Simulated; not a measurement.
**Al$_{5}$N: a changed input and its effect**

System: Al$_{5}$N (P6/mmm, 6 atoms in the cell).
Method of run 1: DFT PBE, scalar-relativistic, plane waves, PAW, spin-polarised.

The structure was made by a generator, so it may or may not be a known phase. Text and figures count atoms from 1; the logs count them from 0 in places.

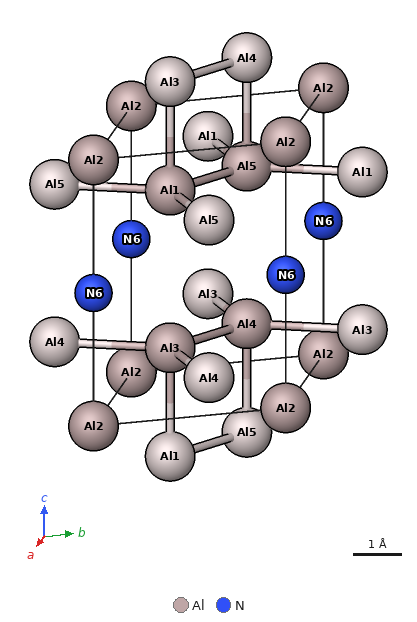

Fig. 1: The structure (ball-and-stick view of the cell of the calculation, seen slightly off an axis; neighbours outside the cell are drawn fainter; atoms are numbered from 1 in the order of the input).

**The input, run 1**
```yaml
crystal:
  lattice:
    - [4.27091307, 0.0, 0.0]
    - [-2.13545654, 3.69871922, 0.0]
    - [0.0, 0.0, 5.79755425]
  atoms:
    - { symbol: Al, position: [0.66666667, 0.33333333, 0.79599494] }
    - { symbol: Al, position: [0.0, 0.0, 0.0] }
    - { symbol: Al, position: [0.66666667, 0.33333333, 0.20400506] }
    - { symbol: Al, position: [0.33333333, 0.66666667, 0.20400506] }
    - { symbol: Al, position: [0.33333333, 0.66666667, 0.79599494] }
    - { symbol: "N", position: [0.0, 0.0, 0.5], spin: 1.0 }
basis:
  ecutwfc: 420
kpoints:
  mp_grid: { grid: [6, 6, 4] }
hamiltonian:
  xc: pbe
scf:
  occupations: { method: gaussian, width: 0.1 }
  lower_state_search: "off"
output:
  forces: true
  stress: true
  eigenvalues: true
  populations: true
magnetization:
  spin_polarized: true
```

Launched with:
```bash
dft run input.yaml --threads 1 --pin off --max-ram 2560MiB --backend cpu --events-out ev --progress --plain --runs-dir out
```

Hardware: 1 thread of Intel Xeon @ 2.70GHz, 189 GiB of memory available, shared host.

**Output, shortened to warnings, some set-up lines, iterations and results (run 1)**
```
Basis set: ecut = 420 eV, 1789 PW (Γ), exchange–correlation on 60×60×80 points (8 copies of the dense FFT grid, shifted against one another)
Symmetry: 24 space group operations
k-points: 21 of 144
[...]
SCF iter   1: F=—  HF=-3068.989280 eV  |F-HF|=—  |Δ(HF+E_count)|=         —  Δρ=6.62e-2 (↑6.62e-2 ↓4.82e-2)  dr2=3.59e1  dr2_m=8.78e-2  M=0.639 μB ∫|m|=0.733 μB  β_m=0.30  …
SCF iter   2: F=—  HF=-3065.924571 eV  |F-HF|=—  |Δ(HF+E_count)|=    3.06e0  Δρ=2.47e-2 (↑2.08e-2 ↓2.47e-2)  dr2=4.51e0  dr2_m=2.01e-2  M=0.602 μB ∫|m|=0.746 μB  β_m=0.30  …
SCF iter   3: F=—  HF=-3065.355748 eV  |F-HF|=—  |Δ(HF+E_count)|=   5.69e-1  Δρ=1.38e-2 (↑1.38e-2 ↓1.26e-2)  dr2=2.99e0  dr2_m=6.92e-3  M=0.648 μB ∫|m|=0.776 μB  β_m=0.30  …
SCF iter   4: F=—  HF=-3064.702738 eV  |F-HF|=—  |Δ(HF+E_count)|=   6.53e-1  Δρ=6.47e-3 (↑4.28e-3 ↓6.47e-3)  dr2=8.19e-2  dr2_m=1.67e-2  M=0.545 μB ∫|m|=0.673 μB  β_m=0.30  …
SCF iter   5: F=—  HF=-3064.696618 eV  |F-HF|=—  |Δ(HF+E_count)|=   6.12e-3  Δρ=4.26e-3 (↑4.26e-3 ↓3.61e-3)  dr2=1.37e-2  dr2_m=1.03e-2  M=0.563 μB ∫|m|=0.665 μB  β_m=0.30  …
[... 19 lines ...]
SCF iter  25: F=-3064.714558 eV  HF=-3064.714559 eV  |F-HF|=6.93e-8  |Δ(HF+E_count)|=   2.32e-7  Δρ=4.56e-6 (↑4.56e-6 ↓2.76e-6)  dr2=7.82e-8  dr2_m=1.03e-9  M=0.095 μB …
SCF iter  26: F=-3064.714559 eV  HF=-3064.714559 eV  |F-HF|=7.85e-9  |Δ(HF+E_count)|=   7.60e-8  Δρ=1.81e-6 (↑1.81e-6 ↓8.34e-7)  dr2=9.15e-9  dr2_m=2.47e-10  M=0.100 μB …
SCF iter  27: F=-3064.714559 eV  HF=-3064.714559 eV  |F-HF|=2.45e-9  |Δ(HF+E_count)|=   9.97e-9  Δρ=9.97e-7 (↑9.97e-7 ↓6.38e-7)  dr2=2.93e-9  dr2_m=5.91e-11  M=0.104 μB …
SCF iter  28: F=-3064.714559 eV  HF=-3064.714559 eV  |F-HF|=2.99e-10  |Δ(HF+E_count)|=   4.21e-9  Δρ=3.02e-7 (↑3.02e-7 ↓2.04e-7)  dr2=3.43e-10  dr2_m=7.45e-12  M=0.103 μB …
SCF 1 converged in 28 iterations: F = -3064.714559 eV  dr2 = 3.43e-10
SCF converged after 28 iterations
Magnetization: 0.1029 μB (10.0515 up, 9.9485 down)
Absolute magnetization: 0.1085 μB (∫|ρ↑−ρ↓|, with the PAW one-centre terms)
Spin contamination: 0.0024 ħ² per cell (⟨S²⟩ above its minimum at these occupations)
Per-site moments (μB) at R_I (Å): [(0.003720057937237729, 0.9757525821652163), (0.0022088661089512173, 1.1281014545785393), (0.0037200579372377064, 0.9757525821652163), (0.00372005793723774, 0.9757525821652163), (0.0037200579372377056, 0.9757525821652163), (0.06899798665873208, 1.1957455640625)]
Free energy (F): -3064.714559 eV
Harris-Foulkes:  -3064.714559 eV  (|F-HF|=2.99e-10)
Internal energy: -3064.685615 eV  (E = F + TS)
E sigma→0 (E₀):  -3064.700087 eV
Entropy (-TS):   -0.028944 eV (-4.824 meV/atom)
Fermi energy:    7.361553 eV
--- Per-component energies (eV) ---
  E_band       = 48.914837
  E_kinetic    = 238.964835
  E_local      = -199.005431  (includes V_loc(G=0)·N_el)
  E_nonlocal   = 104.217811
  E_hartree    = 80.547485
  E_xc         = -257.854676
  E_vxc        = -219.500620  (∫ρ·V_xc dr)
  E_paw        = -2463.834715  (= ΣΔE_a)
  E_vpaw       = -36.857041  (= ΣTr[D̂ρ^β])
  E_aug_tail   = 0.000066  (compensation charges beyond the density's cutoff)
  E_ewald      = -567.720990
  E_smearing   = -0.028944  (= −TS)
  E_closure    = -0.000000  (closes the sum)
  Σ components = -3064.714559   (vs F -3064.714559, Δ=0.00e0)
--- Forces (eV/Å), atoms counted from 1 ---
  atom   1  Al    -0.00000000    -0.00000000    -3.04259996
  atom   2  Al     0.00000000     0.00000000     0.00000000
  atom   3  Al    -0.00000000     0.00000000     3.04259996
  atom   4  Al     0.00000000     0.00000000     3.04259996
  atom   5  Al     0.00000000     0.00000000    -3.04259996
  atom   6  N     -0.00000000    -0.00000000     0.00000000
  max |Σ_I F_I| component: 8.88e-16 eV/Å
--- Stress (GPa, compression-positive) ---
       16.221220       0.000000       0.000000
        0.000000      16.221220       0.000000
        0.000000       0.000000       9.089507
  P = ⅓ Tr σ = 13.8440 GPa (138.440 kbar)
--- Löwdin populations: 6 sites ---
  site symbol       q [e]    m [muB]
     0     Al      2.8315     0.0061
     1     Al      2.7684     0.0030
     2     Al      2.8315     0.0061
     3     Al      2.8315     0.0061
     4     Al      2.8315     0.0061
     5      N      5.5797     0.0752
  spilling = 0.016290 (of n_electrons = 20.000000)
```

For run 2 the input was changed thus:
```diff
-    - [4.27091307, 0.0, 0.0]
-    - [-2.13545654, 3.69871922, 0.0]
-    - [0.0, 0.0, 5.79755425]
+    - [4.5443930236, 0.0, 0.0]
+    - [-2.2721965118, 3.9355598032, 0.0]
+    - [0.0, 0.0, 5.3294872288]
-    - { symbol: Al, position: [0.66666667, 0.33333333, 0.79599494] }
+    - { symbol: Al, position: [0.6666666667, 0.3333333333, 0.7456206784] }
-    - { symbol: Al, position: [0.66666667, 0.33333333, 0.20400506] }
-    - { symbol: Al, position: [0.33333333, 0.66666667, 0.20400506] }
-    - { symbol: Al, position: [0.33333333, 0.66666667, 0.79599494] }
+    - { symbol: Al, position: [0.6666666667, 0.3333333333, 0.2543793216] }
+    - { symbol: Al, position: [0.3333333333, 0.6666666667, 0.2543793216] }
+    - { symbol: Al, position: [0.3333333333, 0.6666666667, 0.7456206784] }
```

Predict how the results change.

With the same functional and potentials, run 2 lies 363.4 meV per atom lower. The net moment of the cell goes from 0.10 to 0.00 μB. The pressure goes from 13.84 to 0.12 GPa. The largest force goes from 3.043 to 0.029 eV/Å. The volume per atom goes from 15.26 to 15.89 Å³. The SCF takes 19 iterations against 28. The plane waves at Γ go from 1789 to 1859. On the same kind of shared host run 2 took about 0.55 times as long.

**Output, shortened to warnings, some set-up lines, iterations and results (run 2)**
```
WARN: the starting moments were not kept: the SCF closed with an absolute magnetisation of 8.4e-6 μB, where they sum to 1 μB in size (1 site). That is at most 0.1 of that sum. Measured as dr2_m measures the in/out step, that magnetisation stands 1.0e-11 eV from none, at or under the dr2_threshold of 1.0e-7 eV: it is no larger than a step whose dr2_m would equal this threshold. The system may hold …
Basis set: ecut = 420 eV, 1859 PW (Γ), exchange–correlation on 64×64×72 points (8 copies of the dense FFT grid, shifted against one another)
Symmetry: 24 space group operations
k-points: 21 of 144
Initial density: superposition of atomic densities (chi_scale 0.1, normalization cell, long waves kept (reshape's long-wave potential 0.15 eV rms))
[...]
SCF iter   1: F=—  HF=-3067.784813 eV  |F-HF|=—  |Δ(HF+E_count)|=         —  Δρ=4.16e-2 (↑4.16e-2 ↓2.50e-2)  dr2=8.40e0  dr2_m=7.78e-2  M=0.444 μB ∫|m|=0.764 μB  β_m=0.30  …
SCF iter   2: F=—  HF=-3067.039217 eV  |F-HF|=—  |Δ(HF+E_count)|=   7.46e-1  Δρ=1.68e-2 (↑9.57e-3 ↓1.68e-2)  dr2=7.89e-1  dr2_m=3.72e-2  M=0.513 μB ∫|m|=0.661 μB  β_m=0.30  …
SCF iter   3: F=—  HF=-3066.959523 eV  |F-HF|=—  |Δ(HF+E_count)|=   7.97e-2  Δρ=8.92e-3 (↑8.64e-3 ↓8.92e-3)  dr2=3.57e-1  dr2_m=2.65e-2  M=0.460 μB ∫|m|=0.630 μB  β_m=0.30  …
SCF iter   4: F=—  HF=-3066.861754 eV  |F-HF|=—  |Δ(HF+E_count)|=   9.78e-2  Δρ=5.97e-3 (↑5.97e-3 ↓3.05e-3)  dr2=1.76e-2  dr2_m=1.62e-2  M=0.512 μB ∫|m|=0.621 μB  β_m=0.30  …
SCF iter   5: F=—  HF=-3066.865821 eV  |F-HF|=—  |Δ(HF+E_count)|=   4.07e-3  Δρ=4.14e-3 (↑3.78e-3 ↓4.14e-3)  dr2=5.05e-3  dr2_m=1.30e-2  M=0.489 μB ∫|m|=0.594 μB  β_m=0.30  …
[... 10 lines ...]
SCF iter  16: F=-3066.894823 eV  HF=-3066.894823 eV  |F-HF|=3.53e-8  |Δ(HF+E_count)|=   4.90e-7  Δρ=5.44e-6 (↑3.03e-6 ↓5.44e-6)  dr2=6.29e-8  dr2_m=5.83e-9  M=0.000 μB …
SCF iter  17: F=-3066.894823 eV  HF=-3066.894823 eV  |F-HF|=6.88e-10  |Δ(HF+E_count)|=   5.94e-9  Δρ=1.64e-6 (↑1.42e-6 ↓1.64e-6)  dr2=4.00e-9  dr2_m=1.36e-9  M=0.000 μB …
SCF iter  18: F=-3066.894823 eV  HF=-3066.894823 eV  |F-HF|=1.97e-10  |Δ(HF+E_count)|=   4.38e-9  Δρ=4.11e-7 (↑4.11e-7 ↓2.64e-7)  dr2=3.81e-10  dr2_m=6.02e-11  M=0.000 μB …
SCF iter  19: F=-3066.894823 eV  HF=-3066.894823 eV  |F-HF|=1.82e-12  |Δ(HF+E_count)|=  2.56e-10  Δρ=4.59e-8 (↑4.59e-8 ↓4.23e-8)  dr2=1.90e-12  dr2_m=1.41e-12  M=0.000 μB …
SCF 1 converged in 19 iterations: F = -3066.894823 eV  dr2 = 1.90e-12
SCF converged after 19 iterations
Magnetization: 0.0000 μB (10.0000 up, 10.0000 down)
Absolute magnetization: 0.0000 μB (∫|ρ↑−ρ↓|, with the PAW one-centre terms)
Spin contamination: 0.0000 ħ² per cell (⟨S²⟩ above its minimum at these occupations)
Per-site moments (μB) at R_I (Å): [(4.3627578152677443e-7, 1.0799516216461433), (5.619113500722996e-7, 1.09920674094), (4.362757815299137e-7, 1.0799516216461433), (4.362757815566865e-7, 1.0799516216461433), (4.3627578153985474e-7, 1.0799516216461433), (3.1943743127421155e-6, 1.09920674094)]
Free energy (F): -3066.894823 eV
Harris-Foulkes:  -3066.894823 eV  (|F-HF|=1.82e-12)
Internal energy: -3066.871339 eV  (E = F + TS)
E sigma→0 (E₀):  -3066.883081 eV
Entropy (-TS):   -0.023484 eV (-3.914 meV/atom)
Fermi energy:    7.209083 eV
--- Per-component energies (eV) ---
  E_band       = 47.677497
  E_kinetic    = 229.861873
  E_local      = -204.690947  (includes V_loc(G=0)·N_el)
  E_nonlocal   = 101.085995
  E_hartree    = 86.012574
  E_xc         = -254.390939
  E_vxc        = -215.150123  (∫ρ·V_xc dr)
  E_paw        = -2462.194237  (= ΣΔE_a)
  E_vpaw       = -35.454517  (= ΣTr[D̂ρ^β])
  E_aug_tail   = 0.000067  (compensation charges beyond the density's cutoff)
  E_ewald      = -562.555725
  E_smearing   = -0.023484  (= −TS)
  E_closure    = 0.000000  (closes the sum)
  Σ components = -3066.894823   (vs F -3066.894823, Δ=0.00e0)
--- Forces (eV/Å), atoms counted from 1 ---
  atom   1  Al     0.00000000     0.00000000    -0.02896486
  atom   2  Al     0.00000000    -0.00000000     0.00000000
  atom   3  Al     0.00000000     0.00000000     0.02896486
  atom   4  Al     0.00000000    -0.00000000     0.02896486
  atom   5  Al     0.00000000    -0.00000000    -0.02896486
  atom   6  N      0.00000000    -0.00000000     0.00000000
  max |Σ_I F_I| component: 1.16e-17 eV/Å
--- Stress (GPa, compression-positive) ---
        0.059358      -0.000000       0.000000
        0.000000       0.059358       0.000000
        0.000000       0.000000       0.231127
  P = ⅓ Tr σ = 0.1166 GPa (1.166 kbar)
--- Löwdin populations: 6 sites ---
  site symbol       q [e]    m [muB]
     0     Al      2.8571     0.0000
     1     Al      2.6900     0.0000
     2     Al      2.8571     0.0000
     3     Al      2.8571     0.0000
     4     Al      2.8571     0.0000
     5      N      5.6007     0.0000
  spilling = 0.014051 (of n_electrons = 20.000000)
```

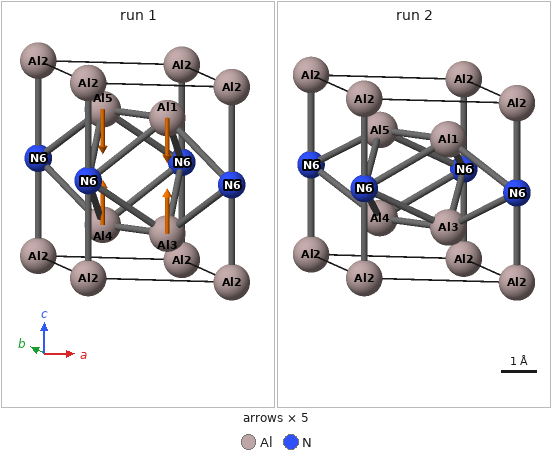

Fig. 2: The two input geometries at one scale (ball-and-stick view of the cell of the calculation, seen slightly off an axis). The orange arrows on the first give the shifts of the atoms relative to the cell, with their mean removed, magnified 5 times. The largest moves relative to the cell, 0.27 Å, are those of Al1, Al3, Al4 and Al5. N stays in place. (The mean shift of all atoms is removed.) Cell: a = b 4.271 → 4.544 Å (+6.4 %), c 5.798 → 5.329 Å (−8.1 %). Volume +4.1 %. Among the contacts that change: Al1–Al3 2.365 → 2.711 Å, Al2–N6 2.899 → 2.665 Å, Al1–Al5 2.466 → 2.624 Å, Al1–N6 3.004 → 2.932 Å.

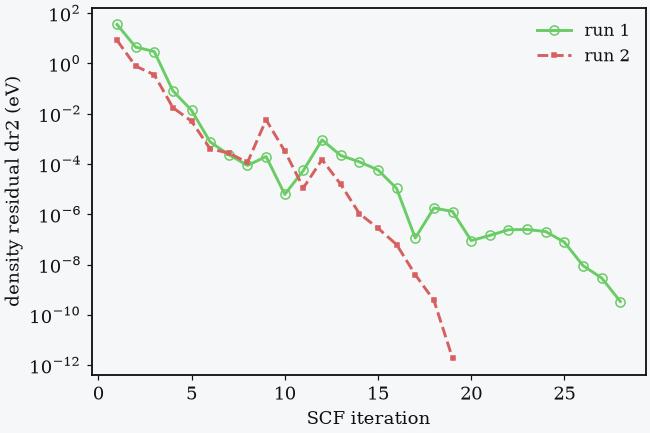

Fig. 3: Convergence of the two runs: density residual dr2 against the SCF iteration. Run 1 takes 28 iterations in all, and run 2 takes 19.

**The two runs side by side**

| quantity | run 1 | run 2 |
| --- | --- | --- |
| outcome | converged | converged |
| free energy per atom (eV) | −510.7858 | −511.1491 |
| energy per atom, smearing taken to zero (eV) | −510.7833 | −511.1472 |
| gap on the mesh (eV) | 0.00 | 0.00 |
| net moment of the cell (μB) | 0.10 | 0.00 |
| absolute moment of the cell (μB) | 0.11 | 0.00 |
| pressure (GPa) | 13.84 | 0.12 |
| volume per atom (Å³) | 15.26 | 15.89 |
| largest force (eV/Å) | 3.043 | 0.029 |
| SCF iterations | 28 | 19 |
| irreducible k-points | 21 | 21 |
| plane waves at Γ | 1789 | 1859 |
| wall time (shared host) | 16 s | 8.7 s |

For run 1: The cell is under a pressure of 13.8 GPa at this level, so it is not at its equilibrium volume. For run 2: Warnings: some starting moments were not kept.
